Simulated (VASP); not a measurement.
# The band structure of BiPt

BiPt in the hexagonal space group P6₃/mmc; a = 4.315 Å and c = 5.490 Å. The plot shows bands calculated in VASP with the PBEsol functional and spin–orbit coupling (7 × 7 × 5 k-points). Zero is the Fermi level.

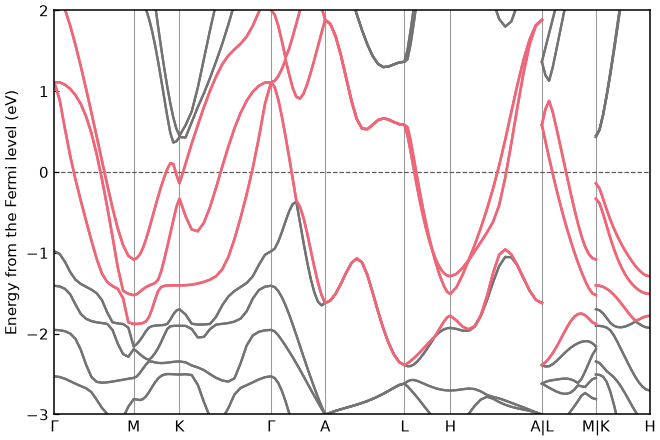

There is no gap: three bands pass through the Fermi level on the path, each holding both spins. The lowest of them runs from −2.39 eV at L to 1.11 eV at Γ. Another, higher up, runs from −1.52 eV at M to 1.88 eV at A.

Run time: 98 s on 4 MPI ranks of Intel Xeon 6975P-C (Granite Rapids), shared host (VASP, SCF and bands, PBEsol, spin-orbit, BiPt, 4 atoms, k-mesh 7×7×5, cutoff 400 eV).
